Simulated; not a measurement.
**AlBGeH (quartet): PBE0, B3LYP, BHLYP over a scan of the distance Al1–H4, cc-pVDZ**

Aim: run AlBGeH (quartet) with these functionals over a scan of the distance Al1–H4, and hold them against the top wave-function level at the same points.

The runs use an electronic-structure code, Gaussian basis; cc-pVDZ, all electrons in the functionals.

The runs, in order: PBE0, B3LYP, BHLYP, at 1.264 Å; 1.412 Å; 1.586 Å; 1.713 Å; 1.914 Å; 2.193 Å; 2.577 Å; 2.918 Å; 3.526 Å; 4.331 Å; 5.329 Å.

20 further runs of the same task are left out: 2 for a mislabelled method, 14 that didn't finish, 4 set aside as unsound or not needed.

### Step 1. The geometry

The geometry derives from a PBE0/def2-TZVP stationary point (not a proven minimum). One bond is set to the value named and the two fragments are kept rigid. No spin-orbit coupling is included. The filled d shell of Ge may be among the frozen orbitals whatever the setting's name suggests; the logs give the count.

4 atoms, charge 0, spin multiplicity 4.

Atoms are counted from 1 here; the program's logs count them from 0.

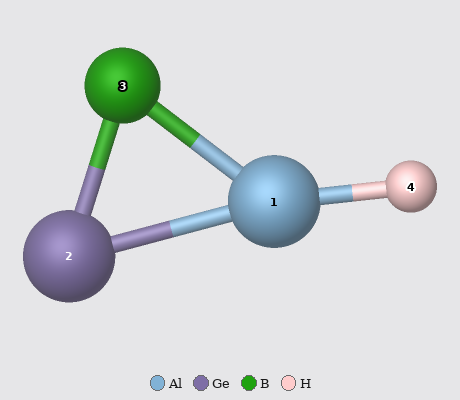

The structure; aluminium light blue, germanium purple, boron green, hydrogen pink; atoms are numbered from 1 in the order of the file.

As a file:

```
Al    0.0000    0.2264    1.7059
Ge    0.0000    0.1417   -0.7424
B     0.0000   -1.5656    0.4266
H     0.0000    0.5205    3.2642
```

No dispersion term is added. B3LYP takes the VWN-RPA correlation.

The geometry shown and the zero of energy belong to the point 1.586 Å. The yardstick, UCCSDT(Q), and other wave-function levels (R restricted, U unrestricted, valence and pair active spaces) come from earlier runs.

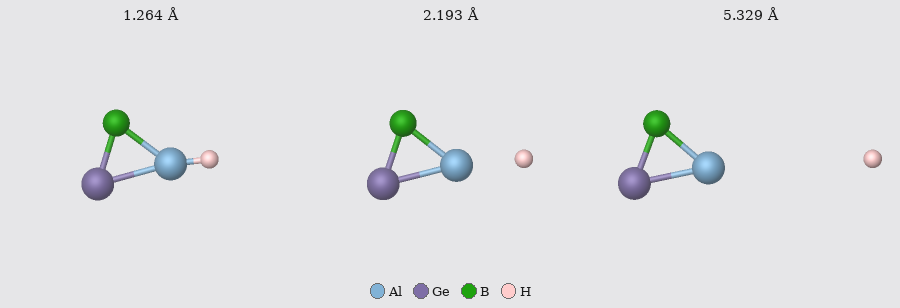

Three points of the scan; sticks are drawn by distance.

### Step 2. PBE0, 1.264 Å

Contents of in.yaml:

```yaml
crystal:
  periodic: [false, false, false]
  atoms:
    - {symbol: Al, position_ang: [0.000000, 0.226904, 1.708766]}
    - {symbol: Ge, position_ang: [0.000000, 0.142250, -0.739570]}
    - {symbol: B, position_ang: [0.000000, -1.565094, 0.429463]}
    - {symbol: H, position_ang: [0.000000, 0.461318, 2.950840]}
basis:
  gaussian: {orbitals: cc-pVDZ}
magnetization: {spin_polarized: true, initial_magnetization: 3}
hamiltonian: {xc: {name: PBE0}}
output: {orbitals: {seedname: orbitals}}
```

Run with:

```bash
> dft run in.yaml --threads 1 --pin off --events-out ev --progress --plain --max-ram 2393MiB
```

Log, shortened:

```text
Functional definition: PBE0
  name "PBE0"
  cite "Adamo & Barone, J. Chem. Phys. 110, 6158 (1999) doi:10.1063/1.478522"
  cite "Perdew, Burke & Ernzerhof, Phys. Rev. Lett. 77, 3865 (1996) doi:10.1103/PhysRevLett.77.3865"
  parent pbe
[...]
686 factors; integrals over basis functions are off by at most 1.0e-3 eV
[...]
mean field -63790.06409749 eV, -2344.2416171245 hartree, gradient 3.2e-5 eV, S^2 3.760019; 1 other end points of the search recorded, 0 dependent functions left out
reference -63790.06412462 eV, -2344.2416181215 hartree; 27, 24 occupied and 37, 40 virtual orbitals, 686 factors
Total energy: -63790.06412462 eV, -2344.2416181215 hartree
```

Wall time 2.2 s (1 thread of Intel Xeon 6975P-C, shared host).

From the report: ⟨S²⟩ of the determinant 3.760 (pure quartet: 3.75).

### Step 3. PBE0, 1.412 Å

Contents of in.yaml:

```yaml
crystal:
  periodic: [false, false, false]
  atoms:
    - {symbol: Al, position_ang: [0.000000, 0.226656, 1.707451]}
    - {symbol: Ge, position_ang: [0.000000, 0.142002, -0.740885]}
    - {symbol: B, position_ang: [0.000000, -1.565342, 0.428148]}
    - {symbol: H, position_ang: [0.000000, 0.488517, 3.094957]}
basis:
  gaussian: {orbitals: cc-pVDZ}
magnetization: {spin_polarized: true, initial_magnetization: 3}
hamiltonian: {xc: {name: PBE0}}
output: {forces: true, orbitals: {seedname: orbitals}}
```

Launched as before.

Log:

```text
Functional definition: PBE0
  name "PBE0"
  cite "Adamo & Barone, J. Chem. Phys. 110, 6158 (1999) doi:10.1063/1.478522"
  cite "Perdew, Burke & Ernzerhof, Phys. Rev. Lett. 77, 3865 (1996) doi:10.1103/PhysRevLett.77.3865"
  parent pbe
  parameter a = 0.25
  parameter kappa = 0.804
  parameter beta = 0.06672455060314922
  exchange = (1 - a)*pbe_x(kappa = kappa, mu = beta*pi^2/3) + a*exact_x
  correlation = pbe_c(beta = beta)
686 factors; integrals over basis functions are off by at most 9.6e-4 eV
mean field evaluation 1: about -63789.0612 eV, gradient 1.4e1 eV
mean field evaluation 2: about -63786.7080 eV, gradient 2.1e1 eV
mean field evaluation 4: about -63790.8543 eV, gradient 1.2e0 eV
mean field evaluation 8: about -63790.9009 eV, gradient 6.5e-2 eV
mean field evaluation 16: about -63790.9011 eV, gradient 1.5e-4 eV
mean field -63790.90111458 eV, -2344.2723769352 hartree, gradient 3.0e-5 eV, S^2 3.759851; 1 other end points of the search recorded, 0 dependent functions left out
the calculation of the forces begins
reference -63790.90114139 eV, -2344.2723779202 hartree; 27, 24 occupied and 37, 40 virtual orbitals, 686 factors
Total energy: -63790.90114139 eV, -2344.2723779202 hartree
Atom 0 at     0.000000     0.226656     1.707451 Å, force    -0.000000    -0.513075    -3.117952 eV/Å
Atom 1 at     0.000000     0.142002    -0.740885 Å, force    -0.000000     0.023281    -0.115714 eV/Å
Atom 2 at     0.000000    -1.565342     0.428148 Å, force     0.000000    -0.140694    -0.068763 eV/Å
Atom 3 at     0.000000     0.488517     3.094957 Å, force    -0.000000     0.630489     3.302429 eV/Å
Dipole moment:     0.000000     0.273640     0.166672 e Å
```

It took 2.6 s on 1 thread of Intel Xeon 6975P-C, shared host.

From the report: ⟨S²⟩ of the determinant 3.760 (pure quartet: 3.75).

The fields below are evaluated on a grid from the run's orbitals.

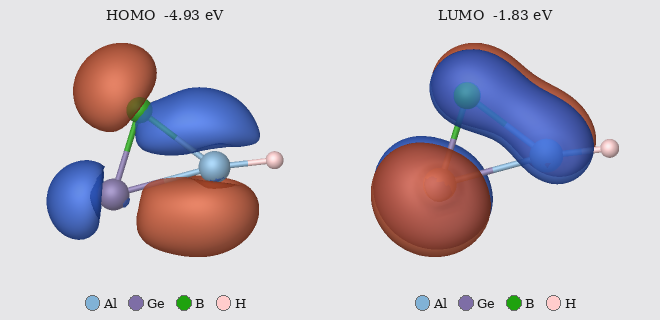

Frontier orbitals at PBE0/cc-pVDZ (alpha spin); each surface holds 70 % of the orbital's density, blue and red mark the sign.

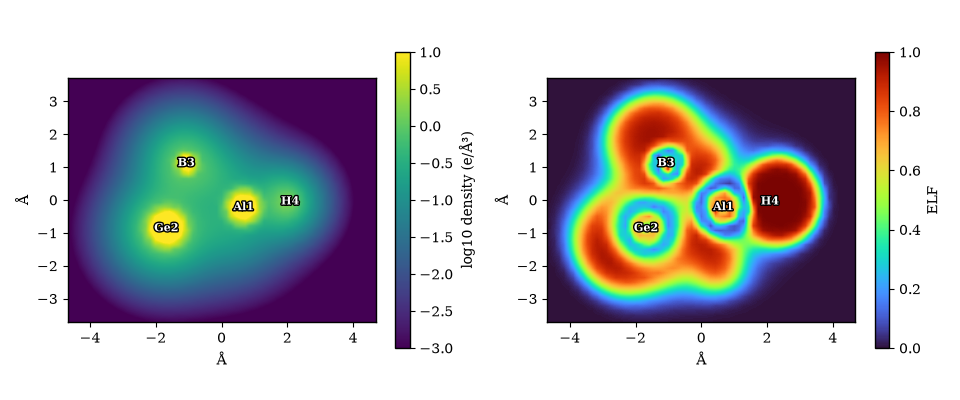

Density (left) and ELF (right) in a plane through or near 4 of the atoms.

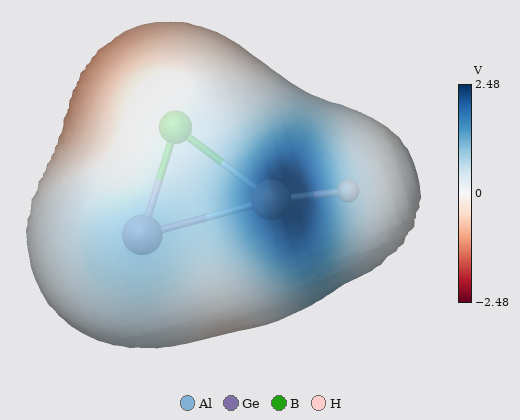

Electrostatic potential on the surface of density 0.002 e/bohr³; red is low, blue high. It runs from -0.91 V near B3 to 2.48 V near Al1.

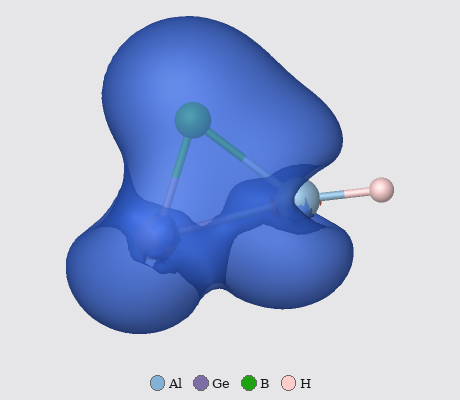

Spin density at ±0.02 e/Å³ (alpha excess blue, beta excess red).

### Step 4. PBE0, 1.586 Å

Contents of in.yaml:

```yaml
crystal:
  periodic: [false, false, false]
  atoms:
    - {symbol: Al, position_ang: [0.000000, 0.226364, 1.705906]}
    - {symbol: Ge, position_ang: [0.000000, 0.141710, -0.742430]}
    - {symbol: B, position_ang: [0.000000, -1.565634, 0.426603]}
    - {symbol: H, position_ang: [0.000000, 0.520464, 3.264233]}
basis:
  gaussian: {orbitals: cc-pVDZ}
magnetization: {spin_polarized: true, initial_magnetization: 3}
hamiltonian: {xc: {name: PBE0}}
output: {forces: true, orbitals: {seedname: orbitals}}
```

Launched as before.

Log:

```text
Functional definition: PBE0
  name "PBE0"
  cite "Adamo & Barone, J. Chem. Phys. 110, 6158 (1999) doi:10.1063/1.478522"
  cite "Perdew, Burke & Ernzerhof, Phys. Rev. Lett. 77, 3865 (1996) doi:10.1103/PhysRevLett.77.3865"
  parent pbe
  parameter a = 0.25
  parameter kappa = 0.804
  parameter beta = 0.06672455060314922
  exchange = (1 - a)*pbe_x(kappa = kappa, mu = beta*pi^2/3) + a*exact_x
  correlation = pbe_c(beta = beta)
686 factors; integrals over basis functions are off by at most 8.2e-4 eV
mean field evaluation 1: about -63789.3455 eV, gradient 1.4e1 eV
mean field evaluation 2: about -63787.0027 eV, gradient 2.0e1 eV
mean field evaluation 4: about -63791.1251 eV, gradient 1.3e0 eV
mean field evaluation 8: about -63791.1730 eV, gradient 5.9e-2 eV
mean field evaluation 16: about -63791.1731 eV, gradient 1.6e-4 eV
mean field -63791.17313462 eV, -2344.2823734872 hartree, gradient 9.8e-6 eV, S^2 3.759736; 1 other end points of the search recorded, 0 dependent functions left out
the calculation of the forces begins
reference -63791.17316099 eV, -2344.2823744564 hartree; 27, 24 occupied and 37, 40 virtual orbitals, 686 factors
Total energy: -63791.17316099 eV, -2344.2823744564 hartree
Atom 0 at     0.000000     0.226364     1.705906 Å, force     0.000000     0.094747     0.051263 eV/Å
Atom 1 at     0.000000     0.141710    -0.742430 Å, force    -0.000000     0.046880    -0.126626 eV/Å
Atom 2 at     0.000000    -1.565634     0.426603 Å, force    -0.000000    -0.161086    -0.042537 eV/Å
Atom 3 at     0.000000     0.520464     3.264233 Å, force     0.000000     0.019458     0.117900 eV/Å
Dipole moment:    -0.000000     0.254770     0.099623 e Å
```

Run time: 2.7 s. Hardware: 1 thread of Intel Xeon 6975P-C, shared host.

From the report: ⟨S²⟩ of the determinant 3.760 (pure quartet: 3.75).

### Step 5. PBE0, 1.713 Å

Contents of in.yaml:

```yaml
crystal:
  periodic: [false, false, false]
  atoms:
    - {symbol: Al, position_ang: [0.000000, 0.226151, 1.704776]}
    - {symbol: Ge, position_ang: [0.000000, 0.141497, -0.743560]}
    - {symbol: B, position_ang: [0.000000, -1.565847, 0.425473]}
    - {symbol: H, position_ang: [0.000000, 0.543834, 3.388060]}
basis:
  gaussian: {orbitals: cc-pVDZ}
magnetization: {spin_polarized: true, initial_magnetization: 3}
hamiltonian: {xc: {name: PBE0}}
output: {forces: true, orbitals: {seedname: orbitals}}
```

Same command.

Log:

```text
Functional definition: PBE0
  name "PBE0"
  cite "Adamo & Barone, J. Chem. Phys. 110, 6158 (1999) doi:10.1063/1.478522"
  cite "Perdew, Burke & Ernzerhof, Phys. Rev. Lett. 77, 3865 (1996) doi:10.1103/PhysRevLett.77.3865"
  parent pbe
  parameter a = 0.25
  parameter kappa = 0.804
  parameter beta = 0.06672455060314922
  exchange = (1 - a)*pbe_x(kappa = kappa, mu = beta*pi^2/3) + a*exact_x
  correlation = pbe_c(beta = beta)
686 factors; integrals over basis functions are off by at most 7.3e-4 eV
mean field evaluation 1: about -63789.2725 eV, gradient 1.4e1 eV
mean field evaluation 2: about -63786.9389 eV, gradient 2.0e1 eV
mean field evaluation 4: about -63791.0481 eV, gradient 1.3e0 eV
mean field evaluation 8: about -63791.0973 eV, gradient 5.3e-2 eV
mean field evaluation 16: about -63791.0974 eV, gradient 1.8e-4 eV
mean field -63791.09741979 eV, -2344.2795910186 hartree, gradient 1.1e-5 eV, S^2 3.759745; 1 other end points of the search recorded, 0 dependent functions left out
the calculation of the forces begins
reference -63791.09744607 eV, -2344.2795919843 hartree; 27, 24 occupied and 37, 40 virtual orbitals, 686 factors
Total energy: -63791.09744607 eV, -2344.2795919843 hartree
Atom 0 at     0.000000     0.226151     1.704776 Å, force    -0.000000     0.344376     1.339823 eV/Å
Atom 1 at     0.000000     0.141497    -0.743560 Å, force     0.000000     0.064267    -0.139441 eV/Å
Atom 2 at     0.000000    -1.565847     0.425473 Å, force    -0.000000    -0.177243    -0.023428 eV/Å
Atom 3 at     0.000000     0.543834     3.388060 Å, force     0.000000    -0.231400    -1.176954 eV/Å
Dipole moment:     0.000000     0.238919     0.042185 e Å
```

Run time: 3 s. Hardware: 1 thread of Intel Xeon 6975P-C, shared host.

From the report: ⟨S²⟩ of the determinant 3.760 (pure quartet: 3.75).

From 1.586 Å: +1.7 kcal/mol.

Orbitals, density, ELF and potential are computed afterwards from the orbital file.

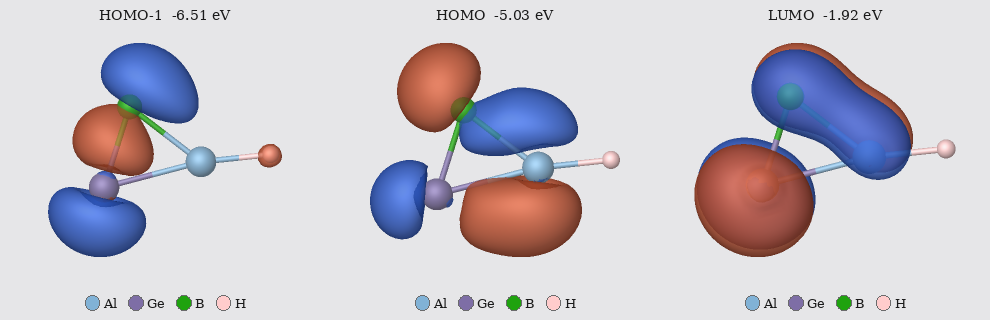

PBE0/cc-pVDZ orbitals (alpha spin) near the gap, drawn at the value that encloses 70 % of each; the two colours are the two signs.

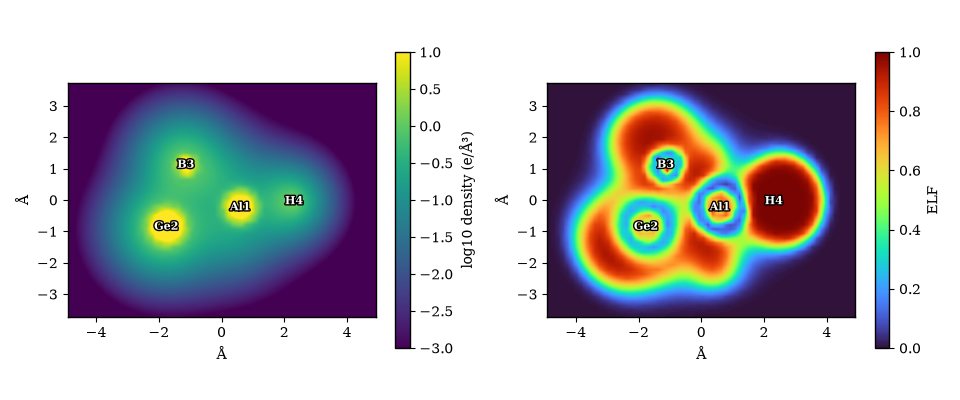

Density (left) and ELF (right) in a plane through or near 4 of the atoms.

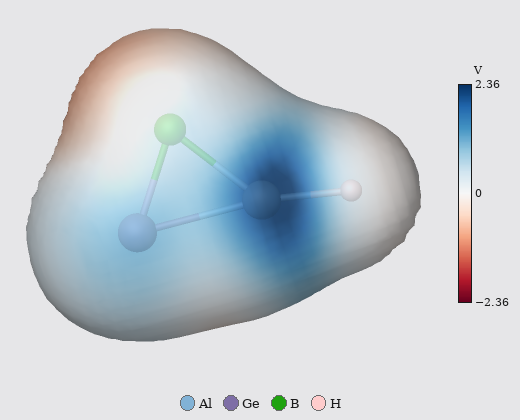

The potential that a unit positive charge feels on the 0.002 e/bohr³ surface, from -0.82 V near B3 to 2.36 V near Al1.

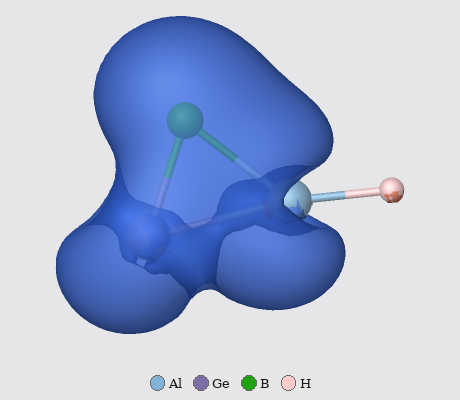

Spin density at ±0.02 e/Å³ (alpha excess blue, beta excess red).

### Step 6. PBE0, 1.914 Å

Contents of in.yaml:

```yaml
crystal:
  periodic: [false, false, false]
  atoms:
    - {symbol: Al, position_ang: [0.000000, 0.225814, 1.702989]}
    - {symbol: Ge, position_ang: [0.000000, 0.141160, -0.745347]}
    - {symbol: B, position_ang: [0.000000, -1.566184, 0.423686]}
    - {symbol: H, position_ang: [0.000000, 0.580773, 3.583787]}
basis:
  gaussian: {orbitals: cc-pVDZ}
magnetization: {spin_polarized: true, initial_magnetization: 3}
hamiltonian: {xc: {name: PBE0}}
output: {orbitals: {seedname: orbitals}}
```

Same command.

Log, shortened:

```text
Functional definition: PBE0
  name "PBE0"
  cite "Adamo & Barone, J. Chem. Phys. 110, 6158 (1999) doi:10.1063/1.478522"
  cite "Perdew, Burke & Ernzerhof, Phys. Rev. Lett. 77, 3865 (1996) doi:10.1103/PhysRevLett.77.3865"
  parent pbe
[...]
686 factors; integrals over basis functions are off by at most 9.5e-4 eV
[...]
mean field -63790.73448572 eV, -2344.2662534374 hartree, gradient 4.4e-5 eV, S^2 3.760078; 1 other end points of the search recorded, 0 dependent functions left out
reference -63790.73451201 eV, -2344.2662544034 hartree; 27, 24 occupied and 37, 40 virtual orbitals, 686 factors
Total energy: -63790.73451201 eV, -2344.2662544034 hartree
```

It took 2.4 s on 1 thread of Intel Xeon 6975P-C, shared host.

From the report: ⟨S²⟩ of the determinant 3.760 (pure quartet: 3.75).

From 1.586 Å: +10.1 kcal/mol.

### Step 7. PBE0, 2.193 Å

Contents of in.yaml:

```yaml
crystal:
  periodic: [false, false, false]
  atoms:
    - {symbol: Al, position_ang: [0.000000, 0.225346, 1.700510]}
    - {symbol: Ge, position_ang: [0.000000, 0.140692, -0.747826]}
    - {symbol: B, position_ang: [0.000000, -1.566652, 0.421207]}
    - {symbol: H, position_ang: [0.000000, 0.632047, 3.855467]}
basis:
  gaussian: {orbitals: cc-pVDZ}
magnetization: {spin_polarized: true, initial_magnetization: 3}
hamiltonian: {xc: {name: PBE0}}
output: {forces: true, orbitals: {seedname: orbitals}}
```

The command is unchanged.

Log:

```text
Functional definition: PBE0
  name "PBE0"
  cite "Adamo & Barone, J. Chem. Phys. 110, 6158 (1999) doi:10.1063/1.478522"
  cite "Perdew, Burke & Ernzerhof, Phys. Rev. Lett. 77, 3865 (1996) doi:10.1103/PhysRevLett.77.3865"
  parent pbe
  parameter a = 0.25
  parameter kappa = 0.804
  parameter beta = 0.06672455060314922
  exchange = (1 - a)*pbe_x(kappa = kappa, mu = beta*pi^2/3) + a*exact_x
  correlation = pbe_c(beta = beta)
686 factors; integrals over basis functions are off by at most 1.0e-3 eV
mean field evaluation 1: about -63788.1565 eV, gradient 1.4e1 eV
mean field evaluation 2: about -63785.6857 eV, gradient 2.1e1 eV
mean field evaluation 4: about -63789.9844 eV, gradient 1.4e0 eV
mean field evaluation 8: about -63790.0370 eV, gradient 1.1e-1 eV
mean field evaluation 16: about -63790.0378 eV, gradient 1.8e-3 eV
mean field evaluation 32: about -63789.9318 eV, gradient 8.3e-1 eV
mean field -63790.03776836 eV, -2344.2406495467 hartree, gradient 2.1e-5 eV, S^2 3.762488; 2 other end points of the search recorded, 0 dependent functions left out
the calculation of the forces begins
reference -63790.03779462 eV, -2344.2406505115 hartree; 27, 24 occupied and 37, 40 virtual orbitals, 686 factors
Total energy: -63790.03779462 eV, -2344.2406505115 hartree
Atom 0 at     0.000000     0.225346     1.700510 Å, force    -0.000000     0.626519     2.737888 eV/Å
Atom 1 at     0.000000     0.140692    -0.747826 Å, force    -0.000000     0.119893    -0.216416 eV/Å
Atom 2 at     0.000000    -1.566652     0.421207 Å, force     0.000000    -0.238763     0.034058 eV/Å
Atom 3 at     0.000000     0.632047     3.855467 Å, force    -0.000000    -0.507649    -2.555530 eV/Å
Dipole moment:    -0.000000     0.169567    -0.210805 e Å
```

Run time: 3.1 s. Hardware: 1 thread of Intel Xeon 6975P-C, shared host.

From the report: ⟨S²⟩ of the determinant 3.762 (pure quartet: 3.75).

From 1.586 Å: +26.2 kcal/mol.

### Step 8. PBE0, 2.577 Å

Contents of in.yaml:

```yaml
crystal:
  periodic: [false, false, false]
  atoms:
    - {symbol: Al, position_ang: [0.000000, 0.224702, 1.697097]}
    - {symbol: Ge, position_ang: [0.000000, 0.140048, -0.751239]}
    - {symbol: B, position_ang: [0.000000, -1.567296, 0.417794]}
    - {symbol: H, position_ang: [0.000000, 0.702617, 4.229393]}
basis:
  gaussian: {orbitals: cc-pVDZ}
magnetization: {spin_polarized: true, initial_magnetization: 3}
hamiltonian: {xc: {name: PBE0}}
output: {orbitals: {seedname: orbitals}}
```

The command is unchanged.

Log, shortened:

```text
Functional definition: PBE0
  name "PBE0"
  cite "Adamo & Barone, J. Chem. Phys. 110, 6158 (1999) doi:10.1063/1.478522"
  cite "Perdew, Burke & Ernzerhof, Phys. Rev. Lett. 77, 3865 (1996) doi:10.1103/PhysRevLett.77.3865"
  parent pbe
[...]
686 factors; integrals over basis functions are off by at most 8.2e-4 eV
[...]
mean field -63789.09970743 eV, -2344.2061764434 hartree, gradient 1.5e-5 eV, S^2 3.935038; 3 other end points of the search recorded, 0 dependent functions left out
reference -63789.09973422 eV, -2344.2061774278 hartree; 27, 24 occupied and 37, 40 virtual orbitals, 686 factors
Total energy: -63789.09973422 eV, -2344.2061774278 hartree
```

Wall time 3.9 s (1 thread of Intel Xeon 6975P-C, shared host).

From the report: ⟨S²⟩ of the determinant 3.935 (pure quartet: 3.75).

From 1.586 Å: +47.8 kcal/mol.

### Step 9. PBE0, 2.918 Å

Contents of in.yaml:

```yaml
crystal:
  periodic: [false, false, false]
  atoms:
    - {symbol: Al, position_ang: [0.000000, 0.224130, 1.694066]}
    - {symbol: Ge, position_ang: [0.000000, 0.139476, -0.754270]}
    - {symbol: B, position_ang: [0.000000, -1.567868, 0.414763]}
    - {symbol: H, position_ang: [0.000000, 0.765285, 4.561447]}
basis:
  gaussian: {orbitals: cc-pVDZ}
magnetization: {spin_polarized: true, initial_magnetization: 3}
hamiltonian: {xc: {name: PBE0}}
output: {forces: true, orbitals: {seedname: orbitals}}
```

Launched as before.

Log:

```text
Functional definition: PBE0
  name "PBE0"
  cite "Adamo & Barone, J. Chem. Phys. 110, 6158 (1999) doi:10.1063/1.478522"
  cite "Perdew, Burke & Ernzerhof, Phys. Rev. Lett. 77, 3865 (1996) doi:10.1103/PhysRevLett.77.3865"
  parent pbe
  parameter a = 0.25
  parameter kappa = 0.804
  parameter beta = 0.06672455060314922
  exchange = (1 - a)*pbe_x(kappa = kappa, mu = beta*pi^2/3) + a*exact_x
  correlation = pbe_c(beta = beta)
686 factors; integrals over basis functions are off by at most 7.6e-4 eV
mean field evaluation 1: about -63785.7816 eV, gradient 1.5e1 eV
mean field evaluation 2: about -63777.2581 eV, gradient 2.7e1 eV
mean field evaluation 4: about -63787.9159 eV, gradient 5.2e0 eV
mean field evaluation 8: about -63788.4466 eV, gradient 8.2e-1 eV
mean field evaluation 16: about -63788.6276 eV, gradient 8.6e-2 eV
mean field evaluation 32: about -63788.6287 eV, gradient 8.5e-5 eV
mean field evaluation 64: about -63788.6522 eV, gradient 7.4e-1 eV
mean field -63788.78091820 eV, -2344.1944611553 hartree, gradient 1.7e-5 eV, S^2 3.780284; 5 other end points of the search recorded, 0 dependent functions left out
the calculation of the forces begins
reference -63788.78094558 eV, -2344.1944621612 hartree; 27, 24 occupied and 37, 40 virtual orbitals, 686 factors
Total energy: -63788.78094558 eV, -2344.1944621612 hartree
Atom 0 at     0.000000     0.224130     1.694066 Å, force    -0.000000    -0.267528     0.155471 eV/Å
Atom 1 at     0.000000     0.139476    -0.754270 Å, force     0.000000    -1.785920     0.338454 eV/Å
Atom 2 at     0.000000    -1.567868     0.414763 Å, force    -0.000000     2.032873    -0.911562 eV/Å
Atom 3 at     0.000000     0.765285     4.561447 Å, force     0.000000     0.020575     0.417637 eV/Å
Dipole moment:     0.000000     0.213136     0.218161 e Å
```

It took 8.5 s on 1 thread of Intel Xeon 6975P-C, shared host.

From the report: ⟨S²⟩ of the determinant 3.780 (pure quartet: 3.75).

From 1.586 Å: +55.2 kcal/mol.

(Part 1 of 3 ends here.)
